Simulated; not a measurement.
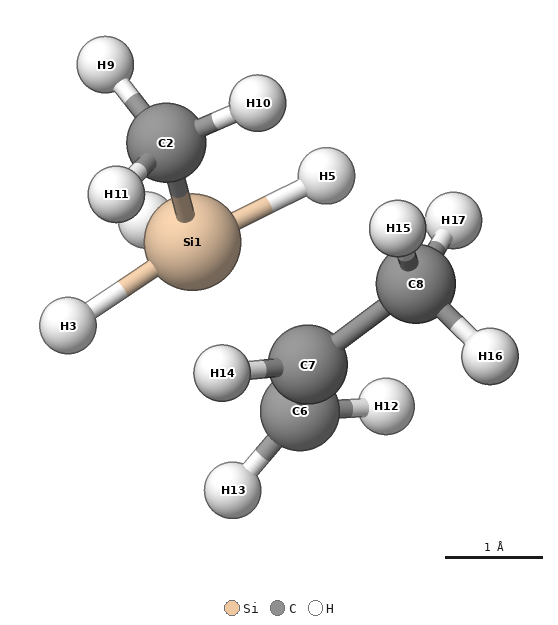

Figure 1. The starting structure (ball-and-stick view, seen at a tilt; atoms are numbered from 1 in the order of the input).

## Run report: C₄H₁₂Si, geometry relaxation (part 1 of 2)

C₄H₁₂Si, computed with RKS PBE0-D4/def2-TZVP.

The geometry is a transition state displaced along its imaginary mode. The reaction was set up to form Si1–C6 and C2–C7 and to break Si1–C2 (atoms counted from 1 in the order of the input); sticks are drawn by distance alone. Figures and captions count atoms from 1; the log counts them from 0 in places.

Input file
```yaml
crystal:
  periodic: [false, false, false]
  atoms:
    - {symbol: Si, position_ang: [-0.197779, -0.744244, 1.155924]}
    - {symbol: C, position_ang: [0.693775, 0.832841, 1.378079]}
    - {symbol: H, position_ang: [1.142508, -1.585960, 1.242986]}
    - {symbol: H, position_ang: [-0.861357, -1.676357, 2.233787]}
    - {symbol: H, position_ang: [-1.603827, -0.034391, 0.917162]}
    - {symbol: C, position_ang: [-0.296071, -1.349920, -0.878178]}
    - {symbol: C, position_ang: [0.313106, -0.205050, -1.129131]}
    - {symbol: C, position_ang: [-0.390187, 1.061643, -1.466080]}
    - {symbol: H, position_ang: [0.701840, 0.952160, 2.471982]}
    - {symbol: H, position_ang: [0.177900, 1.696994, 0.891989]}
    - {symbol: H, position_ang: [1.737386, 0.814222, 0.982254]}
    - {symbol: H, position_ang: [-1.356482, -1.420818, -1.124261]}
    - {symbol: H, position_ang: [0.286624, -2.279304, -0.914527]}
    - {symbol: H, position_ang: [1.437248, -0.103251, -0.949325]}
    - {symbol: H, position_ang: [0.187675, 1.980696, -1.356773]}
    - {symbol: H, position_ang: [-0.627504, 0.911142, -2.528177]}
    - {symbol: H, position_ang: [-1.344854, 1.149497, -0.927811]}
basis:
  gaussian: {orbitals: def2-TZVP}
hamiltonian: {xc: pbe0, dispersion: d4}
relax: {f_tol: 0.005, max_steps: 200}
```

Command:
```bash
dft run in.yaml --threads 8 --pin off --events-out ev --progress --plain --max-ram 19148MiB
```

The program's output
```
Functional definition: PBE0
  name "PBE0"
  cite "Adamo & Barone, J. Chem. Phys. 110, 6158 (1999) doi:10.1063/1.478522"
  cite "Perdew, Burke & Ernzerhof, Phys. Rev. Lett. 77, 3865 (1996) doi:10.1103/PhysRevLett.77.3865"
  parent pbe
  parameter a = 0.25
  parameter kappa = 0.804
  parameter beta = 0.06672455060314922
  exchange = (1 - a)*pbe_x(kappa = kappa, mu = beta*pi^2/3) + a*exact_x
  correlation = pbe_c(beta = beta)
1516 factors; their error is unknown
mean field evaluation 1: about -12200.0435 eV, gradient 6.9e1 eV
mean field evaluation 2: about -12194.9155 eV, gradient 7.9e1 eV
mean field evaluation 4: about -12211.0711 eV, gradient 5.7e0 eV
mean field evaluation 8: about -12211.1487 eV, gradient 5.5e-2 eV
mean field evaluation 16: about -12211.1626 eV, gradient 1.4e-4 eV
mean field -12211.16256890 eV, -448.7519473836 hartree, gradient 5.4e-5 eV, S^2 0.000000; 0 other end points of the search recorded, 0 dependent functions left out
the calculation of the forces begins
reference -12211.16260366 eV, -448.7519486611 hartree; 25, 25 occupied and 208, 208 virtual orbitals, 1516 factors
relax step   1: F+E_penalty+E_count = -12211.49501897 eV  Δ(F+E_penalty+E_count) = +0.000e0 eV  max|allowed force component| = 3.056e0 eV/Å  Δτ_max = 0.0000 Å  (29 SCF iters, accepted)
these checks for a lower state are left out or cut short: starts, cluster_reference, orbital_swaps, neighbouring_geometries, increment
1516 factors; their error is unknown
mean field -12211.80440628 eV, -448.7755344724 hartree, gradient 2.5e-5 eV, S^2 0.000000; 0 other end points of the search recorded, 0 dependent functions left out
[... from here on the field's lines of each further geometry are left out, up to the last ...]
relax step   2: F+E_penalty+E_count = -12212.13369801 eV  Δ(F+E_penalty+E_count) = -6.387e-1 eV  max|allowed force component| = 1.152e0 eV/Å  Δτ_max = 0.1917 Å  (31 SCF iters, accepted)
relax step   3: F+E_penalty+E_count = -12212.64040530 eV  Δ(F+E_penalty+E_count) = -5.067e-1 eV  max|allowed force component| = 1.298e0 eV/Å  Δτ_max = 0.1931 Å  (30 SCF iters, accepted)
relax step   4: F+E_penalty+E_count = -12213.05671275 eV  Δ(F+E_penalty+E_count) = -4.163e-1 eV  max|allowed force component| = 1.810e0 eV/Å  Δτ_max = 0.1958 Å  (31 SCF iters, accepted)
relax step   5: F+E_penalty+E_count = -12213.45483280 eV  Δ(F+E_penalty+E_count) = -3.981e-1 eV  max|allowed force component| = 1.209e0 eV/Å  Δτ_max = 0.1958 Å  (29 SCF iters, accepted)
relax step   6: F+E_penalty+E_count = -12213.68192300 eV  Δ(F+E_penalty+E_count) = -2.271e-1 eV  max|allowed force component| = 8.841e-1 eV/Å  Δτ_max = 0.1999 Å  (30 SCF iters, accepted)
relax step   7: F+E_penalty+E_count = -12213.82392129 eV  Δ(F+E_penalty+E_count) = -1.420e-1 eV  max|allowed force component| = 2.786e-1 eV/Å  Δτ_max = 0.1999 Å  (30 SCF iters, accepted)
relax step   8: F+E_penalty+E_count = -12213.89946615 eV  Δ(F+E_penalty+E_count) = -7.554e-2 eV  max|allowed force component| = 1.997e-1 eV/Å  Δτ_max = 0.1999 Å  (30 SCF iters, accepted)
relax step   9: F+E_penalty+E_count = -12213.93926809 eV  Δ(F+E_penalty+E_count) = -3.980e-2 eV  max|allowed force component| = 6.657e-1 eV/Å  Δτ_max = 0.2000 Å  (30 SCF iters, accepted)
relax step  10: F+E_penalty+E_count = -12213.94610904 eV  Δ(F+E_penalty+E_count) = -6.841e-3 eV  max|allowed force component| = 6.242e-1 eV/Å  Δτ_max = 0.1949 Å  (29 SCF iters, accepted)
relax step  11: F+E_penalty+E_count = -12213.97232081 eV  Δ(F+E_penalty+E_count) = -2.621e-2 eV  max|allowed force component| = 2.632e-1 eV/Å  Δτ_max = 0.0992 Å  (30 SCF iters, accepted)
relax step  12: F+E_penalty+E_count = -12213.99096231 eV  Δ(F+E_penalty+E_count) = -1.864e-2 eV  max|allowed force component| = 1.310e-1 eV/Å  Δτ_max = 0.1859 Å  (29 SCF iters, accepted)
relax step  13: F+E_penalty+E_count = -12213.99957360 eV  Δ(F+E_penalty+E_count) = -8.611e-3 eV  max|allowed force component| = 1.575e-1 eV/Å  Δτ_max = 0.1170 Å  (30 SCF iters, accepted)
relax step  14: F+E_penalty+E_count = -12214.00423912 eV  Δ(F+E_penalty+E_count) = -4.666e-3 eV  max|allowed force component| = 1.838e-1 eV/Å  Δτ_max = 0.1060 Å  (31 SCF iters, accepted)
relax step  15: F+E_penalty+E_count = -12214.00802812 eV  Δ(F+E_penalty+E_count) = -3.789e-3 eV  max|allowed force component| = 1.480e-1 eV/Å  Δτ_max = 0.0734 Å  (31 SCF iters, accepted)
relax step  16: F+E_penalty+E_count = -12214.01181881 eV  Δ(F+E_penalty+E_count) = -3.791e-3 eV  max|allowed force component| = 7.217e-2 eV/Å  Δτ_max = 0.0696 Å  (31 SCF iters, accepted)
relax step  17: F+E_penalty+E_count = -12214.01437869 eV  Δ(F+E_penalty+E_count) = -2.560e-3 eV  max|allowed force component| = 4.478e-2 eV/Å  Δτ_max = 0.0940 Å  (30 SCF iters, accepted)
relax step  18: F+E_penalty+E_count = -12214.01534130 eV  Δ(F+E_penalty+E_count) = -9.626e-4 eV  max|allowed force component| = 1.195e-1 eV/Å  Δτ_max = 0.1033 Å  (29 SCF iters, accepted)
relax step  19: F+E_penalty+E_count = -12214.01663288 eV  Δ(F+E_penalty+E_count) = -1.292e-3 eV  max|allowed force component| = 5.596e-2 eV/Å  Δτ_max = 0.0168 Å  (32 SCF iters, accepted)
relax step  20: F+E_penalty+E_count = -12214.01808791 eV  Δ(F+E_penalty+E_count) = -1.455e-3 eV  max|allowed force component| = 2.539e-2 eV/Å  Δτ_max = 0.0645 Å  (30 SCF iters, accepted)
relax step  21: F+E_penalty+E_count = -12214.01931037 eV  Δ(F+E_penalty+E_count) = -1.222e-3 eV  max|allowed force component| = 5.884e-2 eV/Å  Δτ_max = 0.1675 Å  (29 SCF iters, accepted)
relax step  22: F+E_penalty+E_count = -12214.02023029 eV  Δ(F+E_penalty+E_count) = -9.199e-4 eV  max|allowed force component| = 4.317e-2 eV/Å  Δτ_max = 0.0223 Å  (31 SCF iters, accepted)
relax step  23: F+E_penalty+E_count = -12214.02082213 eV  Δ(F+E_penalty+E_count) = -5.918e-4 eV  max|allowed force component| = 3.132e-2 eV/Å  Δτ_max = 0.0254 Å  (31 SCF iters, accepted)
relax step  24: F+E_penalty+E_count = -12214.02123758 eV  Δ(F+E_penalty+E_count) = -4.155e-4 eV  max|allowed force component| = 1.916e-2 eV/Å  Δτ_max = 0.0543 Å  (30 SCF iters, accepted)
relax step  25: F+E_penalty+E_count = -12214.02135696 eV  Δ(F+E_penalty+E_count) = -1.194e-4 eV  max|allowed force component| = 1.195e-2 eV/Å  Δτ_max = 0.0278 Å  (30 SCF iters, accepted)
relax step  26: F+E_penalty+E_count = -12214.02142000 eV  Δ(F+E_penalty+E_count) = -6.304e-5 eV  max|allowed force component| = 9.010e-3 eV/Å  Δτ_max = 0.0132 Å  (31 SCF iters, accepted)
relax step  27: F+E_penalty+E_count = -12214.02143739 eV  Δ(F+E_penalty+E_count) = -1.738e-5 eV  max|allowed force component| = 5.107e-3 eV/Å  Δτ_max = 0.0078 Å  (32 SCF iters, accepted)
relax step  28: F+E_penalty+E_count = -12214.02144935 eV  Δ(F+E_penalty+E_count) = -1.196e-5 eV  max|allowed force component| = 1.788e-3 eV/Å  Δτ_max = 0.0065 Å  (32 SCF iters, accepted)
the calculation of the forces begins
reference -12213.75378897 eV, -448.8471729650 hartree; 25, 25 occupied and 208, 208 virtual orbitals, 1516 factors
relax step  29: F+E_penalty+E_count = -12214.02146150 eV  Δ(F+E_penalty+E_count) = -1.215e-5 eV  max|allowed force component| = 3.986e-3 eV/Å  Δτ_max = 0.0103 Å  (31 SCF iters, accepted)
1516 factors; their error is unknown
mean field evaluation 224: about -12213.6220 eV, gradient 6.7e0 eV
```

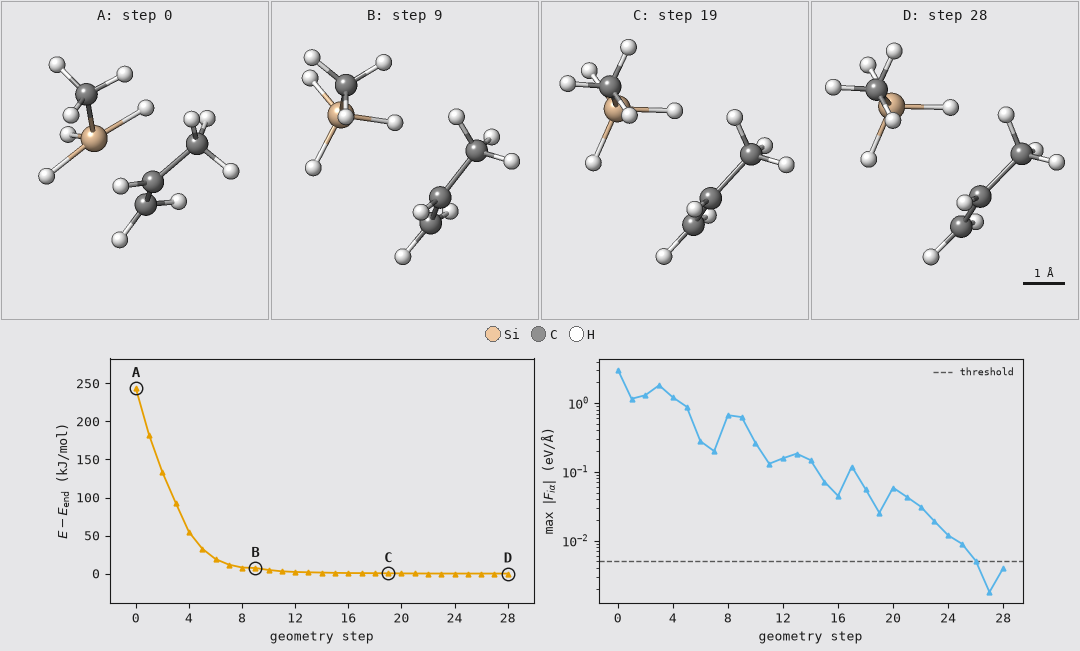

Figure 2. Frames of the relaxation (ball-and-stick view, seen at a tilt) above the curves, on which the letters mark them (the first geometry is step 0 here and step 1 in the log).

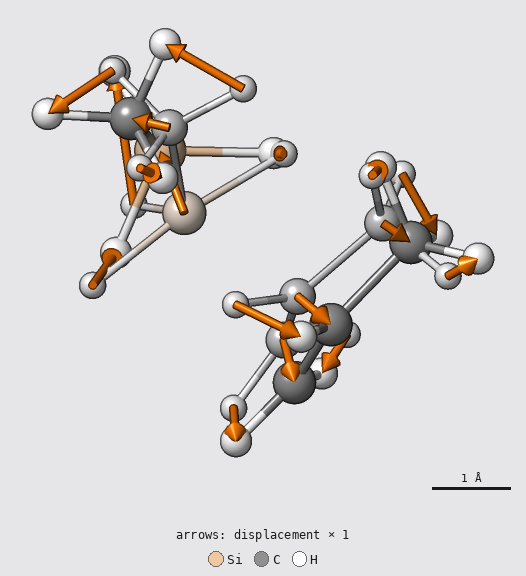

Figure 3. Start (faint) and end (solid) with the displacements as orange arrows, at true length (ball-and-stick view, seen at a tilt). The two geometries are laid on each other by the best rigid fit. The energy falls by 243.8 kJ/mol in 28 geometry steps. The largest force component goes from 3.1 to 0.004 eV/Å. The atom that moves furthest after the best rigid fit is H4 (1.75 Å). By element the largest moves are H 1.75 Å, Si 0.99 Å, C 0.82 Å. Among the contacts that change: Si1–H3 1.585 → 1.487 Å, Si1–H4 1.572 → 1.490 Å, C7–H14 1.143 → 1.089 Å, Si1–C2 1.825 → 1.870 Å. Among the angles that change: H3–Si1–H5 172.4° → 108.5°, C2–Si1–H4 129.4° → 110.2°, C2–Si1–H3 92.2° → 111.1°. (Atoms are counted from 1 in the order of the input.)

```
mean field -12213.75375016 eV, -448.8471715388 hartree, gradient 7.8e-6 eV, S^2 0.000000; 1 other end points of the search recorded, 0 dependent functions left out
the calculation of the forces begins
reference -12213.75378897 eV, -448.8471729650 hartree; 25, 25 occupied and 208, 208 virtual orbitals, 1516 factors
Total energy: -12214.02150031 eV, -448.8570111752 hartree
Atom 0 at    -0.526117    -0.533844     2.040526 Å, force     0.001970     0.002504    -0.000028 eV/Å
Atom 1 at     0.886927     0.675400     1.846580 Å, force    -0.001702    -0.003609    -0.003986 eV/Å
Atom 2 at    -0.078051    -1.927998     1.780164 Å, force     0.000065    -0.000141    -0.000552 eV/Å
Atom 3 at    -1.067105    -0.476445     3.427348 Å, force    -0.000406    -0.000070     0.000220 eV/Å
Atom 4 at    -1.639219    -0.213870     1.106709 Å, force     0.000872     0.000188     0.000234 eV/Å
Atom 5 at     0.204963    -1.366305    -1.555546 Å, force    -0.001882    -0.000455     0.001596 eV/Å
Atom 6 at     0.411514    -0.082826    -1.816697 Å, force     0.001314     0.000658     0.000271 eV/Å
```

Cost: the PBE0-D4/def2-TZVP run behind this (17 atoms in its input) took 74 s on 8 threads of Arm Neoverse V1. The host was shared, and the program was a development build.
